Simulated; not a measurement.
# Cost against accuracy in the optics of CdF2 (model structure), part 2 of 2

Settings are changed, step by step, from a base run on CdF2 (model structure). The structure is a model built here, which may or may not match a known phase.

DFT, PBE, plane-wave PAW, default files, scalar-relativistic, independent-particle optical response without local fields.

So far. Step 4 (Functional r2SCAN): The static polarisability goes from 0.620 to 0.534 Å, the least direct gap goes from 3.87 to 4.56 eV, the onset goes from 4.90 to 5.60 eV and the strongest peak goes from 9.50 to 10.4 eV, at 2.1 times the base run's time. Step 5 (Scissors of 0.8 eV): The static polarisability goes from 0.620 to 0.576 Å, the least direct gap goes from 3.87 to 4.67 eV, the onset goes from 4.90 to 5.68 eV and the strongest peak goes from 9.50 to 10.3 eV, at about the same cost.

## Step 6: One more variant

In this try the input is made faulty on purpose, to show what that does.

The cell differs from the one that the last finished run ended in (a 3.551 → 2.486 Å, b 3.551 → 2.486 Å, c 28.128 → 19.690 Å).

Contents of input.yaml:

```yaml
crystal:
  lattice:
    - [2.4019975, 0.64038363, 0.0]
    - [0.64371049, 2.40108499, 0.0]
    - [0.0, 0.0, 19.68988579]
  atoms:
    - { symbol: Cd, position: [0.172069967, 0.3375915743, 0.3345768229] }
    - { symbol: F, position: [-0.161272087, 0.0042339623, 0.2991978191] }
    - { symbol: F, position: [0.50537604, 0.6709273734, 0.3699397227] }
  periodic: [true, true, false]
kpoints:
  mp_grid: { grid: [9, 9, 1] }
scf:
  occupations: { method: fixed }
  max_iter: 80
hamiltonian:
  xc: pbe
  pseudopotentials: { kind: paw }
output:
  optics:
    e_range: [0, 15]
    de: 0.05
    sigma: 0.1
    nscf_kmesh: { grid: [16, 16, 1] }
    bands: { spectra_wanted_up_to: 15 }
```

Started as:

```bash
$ dft run input.yaml --threads 4 --pin off --max-ram 8192MiB --backend cpu --events-out ev --progress --plain --runs-dir out
```

Numbers of over 12 decimals in the logs are rounded to 6 here.

The log of the run:

```text
Warning: crystal.periodic: the lattice vector that does not repeat stood 0.000° off the slab's normal, 19.690 Å along it as the deck builds it. The run solves the slab on a vector along the normal, 26.586 Å long, with every atom where it was (on the deck's vector they left 18.30 Å outside them, and the widest stretch free of ions among them is 0.70 Å). A fractional position that the run reports is one of the run's ce [...]
crystal.periodic: the lattice vector that does not repeat stood 0.000° off the slab's normal, 19.690 Å along it as the deck builds it. The run solves the slab on a vector along the normal, 26.586 Å long, with every atom where it was (on the deck's vector they left 18.30 Å outside them, and the widest stretch free of ions among them is 0.70 Å). A fractional position that the run reports is one of the run's cell, which [...]
Engine: dft, x86_64-unknown-linux-gnu
Pseudopotentials: kind: paw
Pseudopotential: Cd, paw, valence charge 20, recommended cutoff 420 eV (normal), Cd.paw
Pseudopotential: F, paw, valence charge 7, recommended cutoff 420 eV (normal), F.paw
Functional definition: PBE
  parameter kappa = 0.804
  parameter beta = 0.066725
  exchange = pbe_x(kappa = kappa, mu = beta*pi^2/3)
  correlation = pbe_c(beta = beta)
Crystal: 3 atoms, lattice volume = 142.372 Å³
Basis set: ecut = 420 eV, 2667 PW (Γ)
Bands: 21, of which v1, the nominal top of the filled ones, is band 17 counted from 1 (16 counted from 0)
Symmetry: 1 space group operations
Space group: P1 (ITA 1), of the structure as read, at distance tolerance 5.2e-5 Å
k-points: 41 of 81 (time reversal used)
Non-local potential: Cd, projectors of the file, l = 0: 3, l = 1: 2, l = 2: 2, l = 3: 1
Non-local potential: F, projectors of the file, l = 0: 2, l = 1: 2, l = 2: 1
PAW form: soft (Blöchl's): semilocal exchange-correlation on the pseudo side does not see the compensation charge
PAW one-centre angular grid: Cd, 590 points (default); XC on 64 Gauss nodes
PAW one-centre angular grid: F, 110 points (default); XC on 64 Gauss nodes
Initial density: superposition of atomic densities (neutral atoms: chi_scale 0, normalization atom), corrected by the library's trained network
Initial wavefunctions: pseudopotential atomic-orbital guess
Functional: x = pbe(κ = 0.804, μ = 0.219515), c = pbe(β = 0.066725)
SCF iter   1: F=—  HF=-9837.139688 eV  |F-HF|=—  |Δ(HF+E_count)|=         —  Δρ=2.82e-2  dr2=1.99e0  ethr=1.77e-3  ⟨swp⟩=10.3  Hψ=6974  notcnv=0  defer=83
preconditioner: auto → Resta (q_TF=auto, 2.149 Å⁻¹)  ε∞=1.5  [insulator: Δε(μ)=3.085 eV  Ē_g=22.696 eV  n_scr=18 (ndim 8)  ℏωp=15.9 eV  f_vac=0.820  ε∞_Penn≈1.5  vacuum switching on, ρ_ref=3.7e-2 e/Å³]
SCF iter   2: F=—  HF=-9836.356544 eV  |F-HF|=—  |Δ(HF+E_count)|=   7.83e-1  Δρ=8.53e-3  dr2=1.03e-1  ethr=1.77e-3  ⟨swp⟩=5.3  Hψ=2973  notcnv=0  defer=81
SCF iter   3: F=—  HF=-9836.320795 eV  |F-HF|=—  |Δ(HF+E_count)|=   3.57e-2  Δρ=3.81e-3  dr2=8.38e-3  ethr=3.04e-4  ⟨swp⟩=6.4  Hψ=2379  notcnv=0  defer=81
SCF iter   4: F=—  HF=-9836.322365 eV  |F-HF|=—  |Δ(HF+E_count)|=   1.57e-3  Δρ=1.51e-3  dr2=2.65e-3  ethr=2.46e-5  ⟨swp⟩=5.6  Hψ=2930  notcnv=0  defer=82
SCF iter   5: F=—  HF=-9836.322258 eV  |F-HF|=—  |Δ(HF+E_count)|=   1.08e-4  Δρ=1.10e-3  dr2=4.93e-4  ethr=7.80e-6  ⟨swp⟩=5.5  Hψ=2095  notcnv=0  defer=90
SCF iter   6: F=—  HF=-9836.322361 eV  |F-HF|=—  |Δ(HF+E_count)|=   1.03e-4  Δρ=6.64e-4  dr2=1.69e-4  ethr=1.45e-6  ⟨swp⟩=4.5  Hψ=1863  notcnv=0  defer=82
SCF iter   7: F=—  HF=-9836.322379 eV  |F-HF|=—  |Δ(HF+E_count)|=   1.86e-5  Δρ=4.11e-4  dr2=9.34e-5  ethr=4.96e-7  ⟨swp⟩=4.0  Hψ=1854  notcnv=0  defer=82
SCF iter   8: F=—  HF=-9836.322375 eV  |F-HF|=—  |Δ(HF+E_count)|=   4.06e-6  Δρ=3.43e-4  dr2=3.99e-5  ethr=2.75e-7  ⟨swp⟩=2.0  Hψ=1226  notcnv=0  defer=82
SCF iter   9: F=—  HF=-9836.322361 eV  |F-HF|=—  |Δ(HF+E_count)|=   1.45e-5  Δρ=2.68e-4  dr2=2.14e-5  ethr=1.17e-7  ⟨swp⟩=1.7  Hψ=1076  notcnv=0  defer=82
SCF iter  10: F=—  HF=-9836.322392 eV  |F-HF|=—  |Δ(HF+E_count)|=   3.13e-5  Δρ=1.22e-3  dr2=4.06e-4  ethr=6.29e-8  ⟨swp⟩=3.1  Hψ=2049  notcnv=0  defer=81  recentre
[...]
iteration 51: the SCF's residuals had fallen too slowly under its mixing. It goes on by minimising its free energy, and can end on another state than longer mixing would; under `scf.algorithm: density_mixing` no SCF does so, but by `scf.convergence.dm_fallback`
[...]
SCF iter  71: F=—  HF=-9836.322361 eV  |F-HF|=—  |Δ(HF+E_count)|=   5.83e-6  Δρ=8.84e-5  dr2=2.02e-6  ethr=5.01e-9  ⟨swp⟩=1.7  Hψ=1084  notcnv=0
SCF iter  72: F=—  HF=-9836.322369 eV  |F-HF|=—  |Δ(HF+E_count)|=   7.74e-6  Δρ=1.19e-3  dr2=3.76e-4  ethr=5.01e-9  ⟨swp⟩=1.4  Hψ=956  notcnv=0  recentre
SCF iter  73: F=—  HF=-9836.322365 eV  |F-HF|=—  |Δ(HF+E_count)|=   3.87e-6  Δρ=1.18e-3  dr2=3.71e-4  ethr=5.01e-9  ⟨swp⟩=1.3  Hψ=941  notcnv=0
SCF iter  74: F=—  HF=-9836.322367 eV  |F-HF|=—  |Δ(HF+E_count)|=   1.83e-6  Δρ=1.94e-4  dr2=1.01e-5  ethr=5.01e-9  ⟨swp⟩=2.3  Hψ=1692  notcnv=0
SCF iter  75: F=—  HF=-9836.322362 eV  |F-HF|=—  |Δ(HF+E_count)|=   4.64e-6  Δρ=1.16e-4  dr2=3.53e-6  ethr=5.01e-9  ⟨swp⟩=3.1  Hψ=1891  notcnv=0
SCF iter  76: F=—  HF=-9836.322361 eV  |F-HF|=—  |Δ(HF+E_count)|=   1.10e-6  Δρ=8.95e-5  dr2=2.13e-6  ethr=5.01e-9  ⟨swp⟩=1.7  Hψ=1140  notcnv=0
SCF iter  77: F=—  HF=-9836.322362 eV  |F-HF|=—  |Δ(HF+E_count)|=   5.61e-7  Δρ=1.03e-4  dr2=2.82e-6  ethr=5.01e-9  ⟨swp⟩=1.3  Hψ=932  notcnv=0
SCF iter  78: F=—  HF=-9836.322367 eV  |F-HF|=—  |Δ(HF+E_count)|=   5.15e-6  Δρ=1.18e-3  dr2=3.73e-4  ethr=5.01e-9  ⟨swp⟩=2.5  Hψ=2890  notcnv=0  recentre
SCF iter  79: F=—  HF=-9836.322361 eV  |F-HF|=—  |Δ(HF+E_count)|=   5.88e-6  Δρ=8.26e-5  dr2=1.79e-6  ethr=5.01e-9  ⟨swp⟩=1.6  Hψ=2146  notcnv=0
SCF iter  80: F=—  HF=-9836.322361 eV  |F-HF|=—  |Δ(HF+E_count)|=   4.35e-7  Δρ=9.51e-5  dr2=2.37e-6  ethr=5.01e-9  ⟨swp⟩=1.7  Hψ=2181  notcnv=0
Error: did not converge after 80 iterations: dr2 = 2.37e-6 (threshold 1.00e-11), under the density mixer `msr1`, which `scf.mixing.algorithm: auto` chose by the deck's other keys (type `scf.mixing.algorithm: msr1` to keep it); at k-index 0, counted from 0 in this SCF's own list of k-points, the highest band that the last eigensolve's fill by count filled, -1.449498 eV, and the lowest that it left empty, -1.449125 eV, [...]
```

The job ended after 25 s (4 threads of Intel Xeon Platinum 8259CL at 2.50GHz (Skylake/Cascade Lake), shared host; peak memory 0.77 GiB).

The column dr2 measures how far the density is from self-consistency, as an energy; F and HF (Harris–Foulkes) agree once it is small.

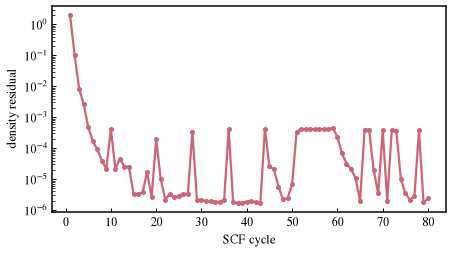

Residual by cycle in this run.

The run stopped without converging, so none of its numbers is a property of the system.

After 80 cycles the residual stands at 2.4e-6, against 2.0e-6 at cycle 41 and a least value of 1.7e-6. The cap of 80 cycles in the input ended the loop.

The program's message: “Error: did not converge after 80 iterations: dr2 = 2.37e-6 (threshold 1.00e-11), under the density mixer `msr1`, which `scf.mixing.algorithm: auto` chose by the deck's other keys (type `scf.mixing.alg …”

The fault put into the input: a lattice far too small (crystal.lattice).

The base run's input doesn't have this fault.

## Step 7: Functional LDA

The cell stays as it is, so only the potential changes with the functional.

This step: DFT, LDA, plane-wave PAW, default files, scalar-relativistic, independent-particle optical response without local fields.

input.yaml, the sections that differ from step 6:

```yaml
crystal:
  lattice:
    - [3.4314250001, 0.9148337505, 0.0]
    - [0.919586417, 3.4301214125, 0.0]
    - [0.0, 0.0, 28.1284082774]
  atoms:
    - { symbol: Cd, position: [0.172069967, 0.3375915743, 0.3345768229] }
    - { symbol: F, position: [-0.161272087, 0.0042339623, 0.2991978191] }
    - { symbol: F, position: [0.50537604, 0.6709273734, 0.3699397227] }
  periodic: [true, true, false]
scf:
  occupations: { method: fixed }
hamiltonian:
  xc: lda
  pseudopotentials: { kind: paw }
# kpoints, output: as in step 6
```

The log of the run:

```text
[...]
Crystal: 3 atoms, lattice volume = 307.414 Å³
Basis set: ecut = 420 eV, 5945 PW (Γ)
Bands: 21, of which v1, the nominal top of the filled ones, is band 17 counted from 1 (16 counted from 0)
[...]
k-points: 41 of 81 (time reversal used)
[...]
SCF 1 converged in 11 iterations: F = -9705.749984 eV  dr2 = 4.43e-13
[...]
SCF converged after 11 iterations
Free energy (F): -9705.749984 eV
[...]
Fermi energy:    -9.152209 eV
[...]
(head of the table of spectra)
# eps_inf(xx yy zz) = 1.292508 1.292513 1.230735
# eps_inf_bands = all
# eps_inf_summed_bands(xx yy zz) = 1.237203 1.237207 1.176917
# eps_inf_completed(xx yy zz) = 1.292508 1.292513 1.230735
# k_sum = mesh_cells
# eps2_relative_error = 0.0010
# eps_inf_relative_error = 0.0060
# f_sum_n_eff(xx yy zz) = 7.050275 7.050256 6.996677 of n_electrons = 34.000000
# f_sum_n_eff_momentum_only(xx yy zz) = 5.254859 5.254892 5.122833
# n_bands = 50
# n_bands_set_by = photon_energy
# valid_up_to_ev = 19.704747
# evaluated_top_ev = 123.500000
# all_electron_strengths = true
# band_completion = completed
# lanczos_steps = 9
# wanted_up_to_ev = 15.000000
# change_inside_cells = 0.0008 (estimated)
```

Elapsed: 2 min, on 4 threads; peak memory 3 GiB; 7.8 min of CPU time.

Numbers from this step:

```
static polarisability along x                         : 0.6547 Å
onset (0.5 % absorbance, or the direct gap if higher) : 4.752 eV
strongest absorbance peak                             : 14.65 eV
peak absorbance                                       : 8.989 %
least direct gap on the mesh                          : 3.671 eV
bands summed                                          : 50
spectra valid up to                                   : 19.70 eV
electrons in the f-sum                                : 7.050
```

The absorbance of the free sheet has structure finer than the step of the table below, so its rows give means over 1 eV, whole bins alone (the curve runs from 0 to 15 eV). Peaks (eV: height): base run 5.2: 2.90, 9.5: 7.92, 12.2: 5.12, 13.0: 4.09, 13.7: 4.60; functional LDA 5.0: 3.02, 9.3: 8.00, 12.2: 6.59, 13.0: 4.40, 13.8: 4.67, 14.7: 8.99.

The runs together. The absorbance of the free sheet by photon energy; means over each step:

| photon energy (eV) | base run (%) | functional LDA (%) |
| --- | --- | --- |
| 3 | 0 | 0 |
| 4 | 0.0713 | 0.120 |
| 5 | 1.50 | 1.88 |
| 6 | 2.23 | 2.24 |
| 7 | 2.12 | 2.21 |
| 8 | 2.64 | 2.89 |
| 9 | 4.50 | 5.52 |
| 10 | 3.38 | 2.72 |
| 11 | 2.32 | 2.15 |
| 12 | 3.81 | 4.28 |
| 13 | 3.31 | 3.38 |
| 14 | 3.79 | 4.21 |

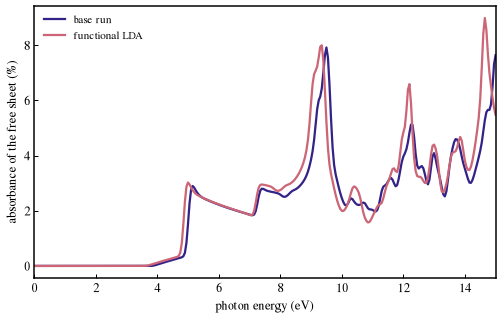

Absorbance of the free sheet against photon energy.

The static polarisability goes from 0.620 to 0.655 Å, the least direct gap goes from 3.87 to 3.67 eV and the onset goes from 4.90 to 4.75 eV, at about the same cost.

## Step 8: Spin-orbit coupling

Spin-orbit coupling splits p, d and f bands, most on heavy atoms, and doubles the states to solve for.

This step: DFT, PBE, plane-wave PAW, default files, with spin-orbit coupling, independent-particle optical response without local fields.

Changes to input.yaml since step 7:

```diff
@@ -15,4 +15,7 @@
 hamiltonian:
-  xc: lda
-  pseudopotentials: { kind: paw }
+  xc: pbe
+  pseudopotentials: { kind: paw_fr }
+magnetization:
+  noncollinear: true
+  spin_orbit: true
 output:
```

The log of the run:

```text
[...]
Crystal: 3 atoms, lattice volume = 307.414 Å³
Basis set: ecut = 420 eV, 5945 PW (Γ)
Bands: 42, of which v1, the nominal top of the filled ones, is band 34 counted from 1 (33 counted from 0)
[...]
k-points: 41 of 81 (time reversal used)
[...]
SCF 1 converged in 12 iterations: F = -9874.642749 eV  dr2 = 1.45e-12
[...]
SCF converged after 12 iterations
Magnetization: |M| = 0.0000 μB,  M = (+0.0000, +0.0000, +0.0000) μB
[...]
Free energy (F): -9874.642749 eV
[...]
Fermi energy:    -8.754388 eV
[...]
(head of the table of spectra)
# eps_inf(xx yy zz) = 1.277144 1.277149 1.222358
# eps_inf_bands = all
# eps_inf_summed_bands(xx yy zz) = 1.220744 1.220748 1.167361
# eps_inf_completed(xx yy zz) = 1.277144 1.277149 1.222358
# k_sum = mesh_cells
# eps2_relative_error = 0.0010
# eps_inf_relative_error = 0.0062
# f_sum_n_eff(xx yy zz) = 6.756460 6.756442 6.702822 of n_electrons = 34.000000
# f_sum_n_eff_momentum_only(xx yy zz) = 5.009448 5.009484 4.868658
# n_bands = 100
# n_bands_set_by = photon_energy
# valid_up_to_ev = 19.435052
# evaluated_top_ev = 123.450000
# all_electron_strengths = true
# band_completion = completed
# lanczos_steps = 9
# wanted_up_to_ev = 15.000000
# change_inside_cells = 0.0007 (estimated)
```

Wall time 18 min (4 threads); peak memory 5.6 GiB; 65 min of CPU time.

This step gave:

* static polarisability along x: 0.6204 Å
* onset (0.5 % absorbance, or the direct gap if higher): 4.895 eV
* strongest absorbance peak: 9.477 eV
* peak absorbance: 7.838 %
* least direct gap on the mesh: 3.832 eV
* bands summed: 100
* spectra valid up to: 19.44 eV
* electrons in the f-sum: 6.756

The absorbance of the free sheet has structure finer than the step of the table below, so its rows give means over 0.5 eV, whole bins alone (the curve runs from 0 to 15 eV). Peaks (eV: height): base run 5.15: 2.90, 9.50: 7.92, 12.25: 5.12, 13.00: 4.09, 13.70: 4.60; spin-orbit coupling 5.15: 2.87, 9.50: 7.78, 12.25: 5.07, 13.00: 4.06, 13.70: 4.68.

The runs together. Table of absorbance of the free sheet by photon energy; means over each step:

| photon energy (eV) | base run (%) | spin-orbit coupling (%) |
| --- | --- | --- |
| 3.5 | 3.2e-5 | 6.2e-5 |
| 4.0 | 0.0547 | 0.0564 |
| 4.5 | 0.215 | 0.218 |
| 5.0 | 1.58 | 1.57 |
| 5.5 | 2.48 | 2.48 |
| 6.0 | 2.22 | 2.22 |
| 6.5 | 2.03 | 2.03 |
| 7.0 | 1.91 | 1.93 |
| 7.5 | 2.69 | 2.70 |
| 8.0 | 2.59 | 2.58 |
| 8.5 | 2.80 | 2.80 |
| 9.0 | 4.14 | 4.17 |
| 9.5 | 6.37 | 6.41 |
| 10.0 | 2.63 | 2.59 |
| 10.5 | 2.30 | 2.30 |
| 11.0 | 2.09 | 2.12 |
| 11.5 | 2.96 | 2.99 |
| 12.0 | 3.89 | 3.95 |
| 12.5 | 3.92 | 3.81 |
| 13.0 | 3.46 | 3.51 |
| 13.5 | 3.56 | 3.66 |
| 14.0 | 3.63 | 3.57 |
| 14.5 | 4.32 | 4.57 |

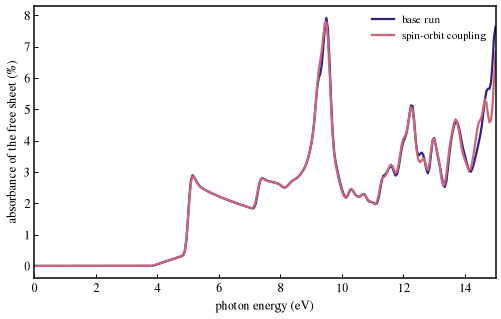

Absorbance of the free sheet, plotted against photon energy.

The static polarisability stays at 0.620 Å, the least direct gap goes from 3.87 to 3.83 eV, the onset stays at 4.90 eV and the strongest peak goes from 9.50 to 9.48 eV, at 9.4 times the base run's time.

## Step 9: The ladder

Missteps, static runs and runs along another axis are left out of this table.

Times are for 4 threads of Intel Xeon Platinum 8259CL at 2.50GHz (Skylake/Cascade Lake), shared host. Results by setting:

| no. | run | static polarisability along x (Å) | least direct gap on the mesh (eV) | onset (0.5 % absorbance, or the direct gap if higher) (eV) | time | memory (GiB) |
| --- | --- | --- | --- | --- | --- | --- |
| 1 | spectrum | 0.6198 | 3.870 | 4.903 | 1.9 min | 3.1 |
| 2 | functional r2SCAN | 0.5338 | 4.562 | 5.605 | 4 min | 4.1 |
| 3 | scissors of 0.8 eV | 0.5756 | 4.670 | 5.681 | 1.8 min | 3.0 |
| 4 | functional LDA | 0.6547 | 3.671 | 4.752 | 2 min | 3.0 |
| 5 | spin-orbit coupling | 0.6204 | 3.832 | 4.895 | 18 min | 5.6 |

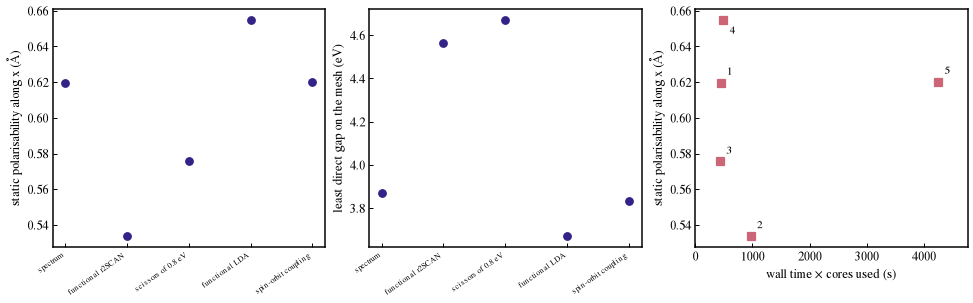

The series as plots; the last panel sets the first result against cost, with the runs numbered as in the table.

## Step 10: Results

| Property | Result |
| --- | --- |
| static polarisability along x | 0.620 Å |
| onset (0.5 % absorbance, or the direct gap if higher) | 4.90 eV |
| strongest absorbance peak | 9.50 eV |
| peak absorbance | 7.92 % |

What this shows: The static polarisability, missteps apart, moves most in “functional r2SCAN” (-14 %), “scissors of 0.8 eV” (-7 %) and “functional LDA” (+6 %). It changes by under 1 % in “spin-orbit coupling”. The absorbance passes 0.5 % only at 4.90 eV, 1.03 eV above the least direct gap: the lowest transitions are weak or forbidden for this polarisation, or few states take part. Across the runs of step 9 the static polarisability along x runs from 0.534 Å (functional r2SCAN) to 0.655 Å (functional LDA), while the wall time spans a factor of 9.8. Excitons and phonon-assisted transitions are missing, and so are local fields; PBE gaps are as a rule too small, which pulls the onset down and the polarisability up. In the base run ε includes the program's bounded estimate of what the bands above those summed add. In the base run the cell is 28.1 Å high, and the in-plane polarisability is (ε − 1) times that height over 4π; a run in another cell uses its own height.

[Logs are printed without paths, hosts, clocks, repeated set-up lines and the standing remarks that a program may print on its own settings, such as how far it seeks lower states.]

[Hosts, paths, dates, database ids (printed as entryN), source tags and the programs' standing remarks are cut or masked in the printed files.]
